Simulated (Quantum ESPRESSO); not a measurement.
## CaS (Oldhamite): functionals and potentials for phonons

Wanted: the same phonon run on CaS (Oldhamite) at several levels.

Calculated with Quantum ESPRESSO 7.5; DFT LDA, scalar-relativistic, plane waves, PseudoDojo norm-conserving pseudopotentials.

The database entry behind the starting cell differs from later determinations by our own check (0.1 to 0.3 % short, probably kX units), so it need not match the best structure at ambient conditions.

## Step 1: Set-up

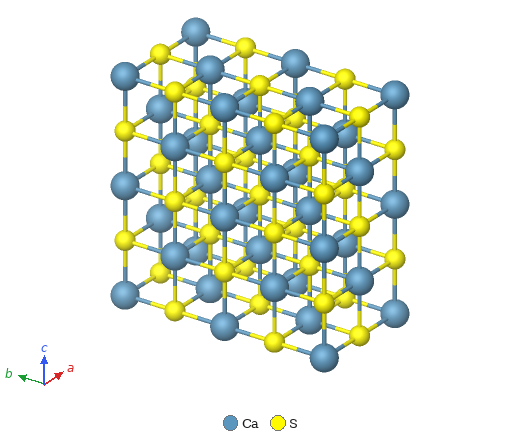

The cell as given, from a free direction (calcium blue, sulfur yellow). 1×2×2 cells are drawn. This picture shows the conventional cell, with its axes. Some periodic images of atoms are drawn too.

## Step 2: A first look

Before anything dear is run, a loose run with smearing shows whether this is a metal and how far the cell is from rest.

The input, probe.in:

```
&CONTROL
  calculation = 'scf'
  prefix      = 'x'
  outdir      = './tmp'
  pseudo_dir  = './pseudo'
  tprnfor     = .true.
  tstress     = .true.
  verbosity   = 'high'
/
&SYSTEM
  ibrav       = 0
  nat         = 2
  ntyp        = 2
  ecutwfc     = 72.0
  occupations = 'smearing'
  smearing    = 'gaussian'
  degauss     = 0.01
/
&ELECTRONS
  conv_thr         = 1.0d-07
  mixing_beta      = 0.7
  electron_maxstep = 100
/
ATOMIC_SPECIES
 Ca     40.0780  Ca.upf
 S      32.0600  S.upf
CELL_PARAMETERS angstrom
     0.000000000    2.843000000    2.843000000
     2.843000000    0.000000000    2.843000000
     2.843000000    2.843000000    0.000000000
ATOMIC_POSITIONS crystal
 Ca     0.000000000   0.000000000   0.000000000
 S      0.500000000   0.500000000   0.500000000
K_POINTS automatic
 6 6 6 0 0 0
```

Command:

```console
> OMP_NUM_THREADS=1 mpirun -n 4 pw.x -nk 4 -in probe.in > probe.out
```

The program printed:

```text
[banners, grids, parts of the stress and lines that vanish by symmetry left out]
Program PWSCF v.7.5
     Message from routine setup:
     using ibrav=0 with symmetry is DISCOURAGED, use correct ibrav instead
[...]
kinetic-energy cutoff     =      72.0000  Ry
     charge density cutoff     =     288.0000  Ry
     scf convergence threshold =      1.0E-07
[...]
Exchange-correlation= SLA  PW   NOGX NOGC
                           (   1   4   0   0   0   0   0)
[...]
48 Sym. Ops., with inversion, found
[...]
(     0          1          0      )
                  (     0          0          1      )
[...]
( -0.0000000  1.0000000  0.0000000 )
                  ( -0.0000000  0.0000000  1.0000000 )
[...]
(     1          0         -1      )
                  (     0          0         -1      )
[...]
(  0.0000000 -1.0000000 -0.0000000 )
[...]
(    -1          1          0      )
                  (     0          1         -1      )
[...]
( -1.0000000  0.0000000 -0.0000000 )
                  ( -0.0000000  1.0000000 -0.0000000 )
[...]
number of k points=    16  Gaussian smearing, width (Ry)=  0.0100
[...]
End of self-consistent calculation
[...]
the Fermi energy is     7.0862 ev
!    total energy              =     -99.79719379 Ry
[...]
convergence has been achieved in   5 iterations
[...]
atom    1 type  1   force =    -0.00000000   -0.00000000    0.00000000
     atom    2 type  2   force =    -0.00000000   -0.00000000    0.00000000
[...]
Total force =     0.000000     Total SCF correction =     0.000000
[...]
total   stress  (Ry/bohr**3)                   (kbar)     P=      -38.68
[...]
XML data file, charge density, pseudopotentials, collected wavefunctions

   JOB DONE.
```

It took 4.5 s on 4 MPI ranks of Intel Xeon at 2.70GHz, shared host; 15 s of CPU time.

This step gave:

* volume per atom: 22.98 Å³
* pressure: -3.868 GPa
* gap on the k-mesh: 2.139 eV

A gap of 2.1 eV opens on this mesh, so the crystal is taken as an insulator; the start stands at -3.9 GPa.

## Step 3: Relaxing the cell and atoms

The relaxation runs at a cutoff a fifth above that of the response, since stress converges more slowly with the basis than frequencies do. Forces and stress are brought to rest with tight thresholds.

The input, relax.in:

```
&CONTROL
  calculation   = 'vc-relax'
  prefix        = 'x'
  outdir        = './tmp'
  pseudo_dir    = './pseudo'
  tprnfor       = .true.
  tstress       = .true.
  forc_conv_thr = 2.0d-05
  etot_conv_thr = 1.0d-07
  nstep         = 40
/
&SYSTEM
  ibrav       = 0
  nat         = 2
  ntyp        = 2
  ecutwfc     = 86
  occupations = 'fixed'
  nbnd        = 10
/
&ELECTRONS
  conv_thr         = 1.0d-11
  mixing_beta      = 0.7
  electron_maxstep = 100
/
&IONS
/
&CELL
  press_conv_thr = 0.2
/
ATOMIC_SPECIES
 Ca     40.0780  Ca.upf
 S      32.0600  S.upf
CELL_PARAMETERS angstrom
     0.000000000    2.843000000    2.843000000
     2.843000000    0.000000000    2.843000000
     2.843000000    2.843000000    0.000000000
ATOMIC_POSITIONS crystal
 Ca     0.000000000   0.000000000   0.000000000
 S      0.500000000   0.500000000   0.500000000
K_POINTS automatic
 8 8 8 0 0 0
```

Command:

```console
> OMP_NUM_THREADS=1 mpirun -n 4 pw.x -nk 4 -in relax.in > relax.out
```

The program printed:

```text
[banners, grids, parts of the stress and lines that vanish by symmetry left out]
[banner, memory and clock lines left out]
Program PWSCF v.7.5

[...]
kinetic-energy cutoff     =      86.0000  Ry
     charge density cutoff     =     344.0000  Ry
     scf convergence threshold =      1.0E-11
[...]
energy convergence thresh.=      1.0E-07
     force convergence thresh. =      2.0E-05
     press convergence thresh. =      2.0E-01
     Exchange-correlation= SLA  PW   NOGX NOGC
                           (   1   4   0   0   0   0   0)
[...]
48 Sym. Ops., with inversion, found
[...]
number of k points=    29
[...]
c_bands:  1 eigenvalues not converged
[...]
End of self-consistent calculation
[...]
highest occupied, lowest unoccupied level (ev):     5.8594    8.0013
!    total energy              =     -99.79724928 Ry
[...]
convergence has been achieved in  11 iterations
[...]
atom    1 type  1   force =     0.00000000    0.00000000    0.00000000
     atom    2 type  2   force =     0.00000000    0.00000000   -0.00000000
     Total force =     0.000000     Total SCF correction =     0.000000
[...]
total   stress  (Ry/bohr**3)                   (kbar)     P=      -38.93
[...]
number of bfgs steps    =   0
[...]
CELL_PARAMETERS (angstrom)
[...]
ATOMIC_POSITIONS (crystal)
Ca               0.0000000000        0.0000000000        0.0000000000
S                0.5000000000        0.5000000000        0.5000000000
[...]
New effective cutoffs (rho, wfc):  347.89   87.15
[...]
End of self-consistent calculation
[...]
highest occupied, lowest unoccupied level (ev):     6.0705    8.1648
!    total energy              =     -99.79865165 Ry
[...]
convergence has been achieved in   7 iterations
[...]
atom    1 type  1   force =     0.00000000   -0.00000000    0.00000000
     atom    2 type  2   force =    -0.00000000   -0.00000000    0.00000000
     Total force =     0.000000     Total SCF correction =     0.000000
[...]
total   stress  (Ry/bohr**3)                   (kbar)     P=      -28.35
[...]
number of bfgs steps    =   1
[...]
CELL_PARAMETERS (angstrom)
[...]
ATOMIC_POSITIONS (crystal)
Ca              -0.0000000000        0.0000000000       -0.0000000000
S                0.5000000000        0.5000000000        0.5000000000
[...]
New effective cutoffs (rho, wfc):  354.95   88.91
[...]
End of self-consistent calculation
[...]
highest occupied, lowest unoccupied level (ev):     6.3990    8.4159
!    total energy              =     -99.79985679 Ry
[...]
convergence has been achieved in  10 iterations
[...]
atom    1 type  1   force =     0.00000000   -0.00000000   -0.00000000
     atom    2 type  2   force =     0.00000000   -0.00000000   -0.00000000
     Total force =     0.000000     Total SCF correction =     0.000000
[...]
total   stress  (Ry/bohr**3)                   (kbar)     P=      -10.48
[...]
number of bfgs steps    =   2
[...]
CELL_PARAMETERS (angstrom)
[...]
ATOMIC_POSITIONS (crystal)
[...]
New effective cutoffs (rho, wfc):  359.06   89.94
[...]
End of self-consistent calculation
[...]
highest occupied, lowest unoccupied level (ev):     6.5921    8.5618
!    total energy              =     -99.80002514 Ry
[...]
convergence has been achieved in  11 iterations
[...]
atom    1 type  1   force =    -0.00000000   -0.00000000    0.00000000
     atom    2 type  2   force =     0.00000000    0.00000000    0.00000000
     Total force =     0.000000     Total SCF correction =     0.000000
[...]
total   stress  (Ry/bohr**3)                   (kbar)     P=        0.83
[...]
number of bfgs steps    =   3
[...]
CELL_PARAMETERS (angstrom)
[...]
ATOMIC_POSITIONS (crystal)
[...]
New effective cutoffs (rho, wfc):  358.76   89.87
[...]
End of self-consistent calculation
[...]
highest occupied, lowest unoccupied level (ev):     6.5779    8.5511
!    total energy              =     -99.80002615 Ry
[...]
convergence has been achieved in   8 iterations
[...]
atom    1 type  1   force =     0.00000000    0.00000000   -0.00000000
     atom    2 type  2   force =    -0.00000000   -0.00000000    0.00000000
     Total force =     0.000000     Total SCF correction =     0.000000
[...]
total   stress  (Ry/bohr**3)                   (kbar)     P=       -0.02
[...]
number of bfgs steps    =   4
[...]
small trust_radius: resetting bfgs history
[...]
CELL_PARAMETERS (angstrom)
[...]
ATOMIC_POSITIONS (crystal)
[...]
New effective cutoffs (rho, wfc):  358.76   89.87
[...]
End of self-consistent calculation
[...]
highest occupied, lowest unoccupied level (ev):     6.5780    8.5512
!    total energy              =     -99.80002615 Ry
[...]
convergence has been achieved in   3 iterations
[...]
atom    1 type  1   force =     0.00000000    0.00000000   -0.00000000
     atom    2 type  2   force =     0.00000000    0.00000000    0.00000000
     Total force =     0.000000     Total SCF correction =     0.000000
[...]
total   stress  (Ry/bohr**3)                   (kbar)     P=       -0.01
[...]
bfgs converged in   6 scf cycles and   5 bfgs steps
[...]
End of BFGS Geometry Optimization
     Final enthalpy           =     -99.8000261490 Ry
     File ./tmp/x.bfgs deleted, as requested
[...]
CELL_PARAMETERS (angstrom)
[...]
ATOMIC_POSITIONS (crystal)
Ca              -0.0000000000       -0.0000000000        0.0000000000
S                0.5000000000        0.5000000000        0.5000000000
[...]
Final scf calculation at the relaxed structure.
[...]
kinetic-energy cutoff     =      86.0000  Ry
     charge density cutoff     =     344.0000  Ry
     scf convergence threshold =      1.0E-13
[...]
press convergence thresh. =      2.0E-01
     Exchange-correlation= SLA  PW   NOGX NOGC
                           (   1   4   0   0   0   0   0)
[...]
48 Sym. Ops., with inversion, found
[...]
number of k points=    29
[...]
c_bands:  2 eigenvalues not converged
     c_bands:  2 eigenvalues not converged
     c_bands:  2 eigenvalues not converged
     c_bands:  1 eigenvalues not converged
     c_bands:  1 eigenvalues not converged
     c_bands:  2 eigenvalues not converged
     c_bands:  2 eigenvalues not converged
[...]
End of self-consistent calculation
[...]
highest occupied, lowest unoccupied level (ev):     6.5780    8.5512
!    total energy              =     -99.80002373 Ry
[...]
convergence has been achieved in  13 iterations
[...]
atom    1 type  1   force =     0.00000000    0.00000000    0.00000000
     atom    2 type  2   force =    -0.00000000   -0.00000000    0.00000000
     Total force =     0.000000     Total SCF correction =     0.000000
[...]
total   stress  (Ry/bohr**3)                   (kbar)     P=       -0.02
[...]
XML data file, charge density, pseudopotentials, collected wavefunctions
```

Run time: 46 s. Hardware: 4 MPI ranks; 3.1 min of CPU time.

The steps of the relaxation:

| step | energy less that of the first step (eV) | largest force (eV/Å) | pressure (GPa) | volume (Å³) |
| --- | --- | --- | --- | --- |
| 1 | 0.0000 | 0.0000 | -3.89 | 45.96 |
| 2 | -0.0191 | 0.0000 | -2.83 | 45.05 |
| 3 | -0.0355 | 0.0000 | -1.05 | 43.71 |
| 4 | -0.0378 | 0.0000 | 0.08 | 42.97 |
| 5 | -0.0378 | 0.0000 | 0.00 | 43.02 |
| 6 | -0.0378 | 0.0000 | 0.00 | 43.02 |
| 7 | -0.0377 | 0.0000 | 0.00 | 43.02 |

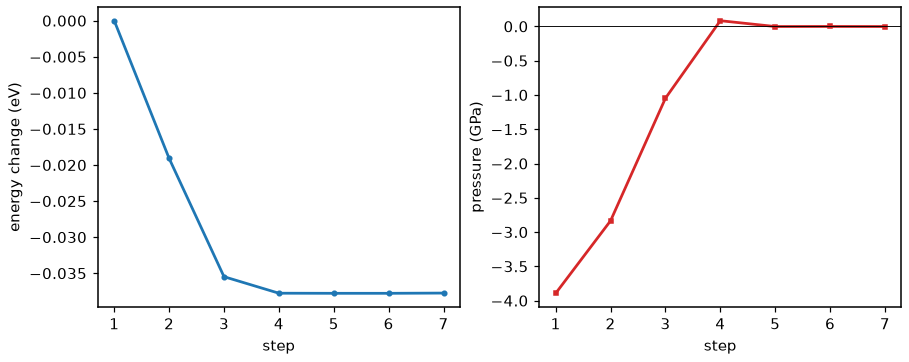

Energy and pressure along the relaxation.

| conventional cell, symmetrised | before | after | change |
| --- | --- | --- | --- |
| a (Å) | 5.686 | 5.562 | -2.2 % |
| b (Å) | 5.686 | 5.562 | -2.2 % |
| c (Å) | 5.686 | 5.562 | -2.2 % |
| volume (Å³/atom) | 22.98 | 21.51 | -6.4 % |

Final coordinates:

```xyz
2
Lattice="0.0000 2.7811 2.7811 2.7811 0.0000 2.7811 2.7811 2.7811 0.0000" Properties=species:S:1:pos:R:3 pbc="T T T"
Ca    0.0000    0.0000    0.0000
S     2.7811    2.7811    2.7811
```

The last row of the table of steps is pw.x's closing run on a basis chosen anew for the final cell, so its energy can jump.

Numbers from this step:

- volume per atom: 21.51 Å³
- pressure: -0.002 GPa
- gap on the k-mesh: 1.973 eV

The volume changes by -6.4 % from the cell with which this run began.

## Step 4: Self-consistent run for the response

The response is built on this ground state, so it is converged far tighter than an energy would need. With a gap, occupations are fixed, which also allows the response to an electric field.

The input, scf.in:

```
&CONTROL
  calculation = 'scf'
  prefix      = 'x'
  outdir      = './tmp'
  pseudo_dir  = './pseudo'
  tprnfor     = .true.
  tstress     = .true.
/
&SYSTEM
  ibrav       = 0
  nat         = 2
  ntyp        = 2
  ecutwfc     = 72.0
  occupations = 'fixed'
  nbnd        = 10
/
&ELECTRONS
  conv_thr         = 1.0d-12
  mixing_beta      = 0.7
  electron_maxstep = 100
/
ATOMIC_SPECIES
 Ca     40.0780  Ca.upf
 S      32.0600  S.upf
CELL_PARAMETERS angstrom
     0.000000000    2.781100291    2.781100291
     2.781100291    0.000000000    2.781100291
     2.781100291    2.781100291    0.000000000
ATOMIC_POSITIONS crystal
 Ca     0.000000000   0.000000000   0.000000000
 S      0.500000000   0.500000000   0.500000000
K_POINTS automatic
 8 8 8 0 0 0
```

Command:

```console
> OMP_NUM_THREADS=1 mpirun -n 4 pw.x -nk 4 -in scf.in > scf.out
```

The program printed:

```text
[banners, grids, parts of the stress and lines that vanish by symmetry left out]
[banner, memory and clock lines left out]
Program PWSCF v.7.5

[...]
kinetic-energy cutoff     =      72.0000  Ry
     charge density cutoff     =     288.0000  Ry
     scf convergence threshold =      1.0E-12
[...]
Exchange-correlation= SLA  PW   NOGX NOGC
                           (   1   4   0   0   0   0   0)
[...]
48 Sym. Ops., with inversion, found
[...]
number of k points=    29
[...]
c_bands:  1 eigenvalues not converged
[...]
End of self-consistent calculation
[...]
highest occupied, lowest unoccupied level (ev):     6.5780    8.5512
!    total energy              =     -99.80001574 Ry
[...]
convergence has been achieved in  13 iterations
[...]
atom    1 type  1   force =     0.00000000    0.00000000    0.00000000
     atom    2 type  2   force =     0.00000000   -0.00000000    0.00000000
     Total force =     0.000000     Total SCF correction =     0.000000
[...]
total   stress  (Ry/bohr**3)                   (kbar)     P=       -0.03
[...]
XML data file, charge density, pseudopotentials, collected wavefunctions
```

Wall time 11 s (4 MPI ranks); 42 s of CPU time.

This step gave:

| Item | Value |
| --- | --- |
| pressure | -0.003000 GPa |

The cell stands at -0.0030 GPa, close enough for phonons.

(Part 1 of 4 ends here.)

[Host names and launcher messages were left out of these logs when they were recorded.]

[Logs are printed without paths, hosts, clocks, repeated set-up lines and the standing remarks that a program may print on its own settings, such as how far it seeks lower states.]

[Hosts, paths, dates, database ids (printed as entryN), source tags and the programs' standing remarks are cut or masked in the printed files.]
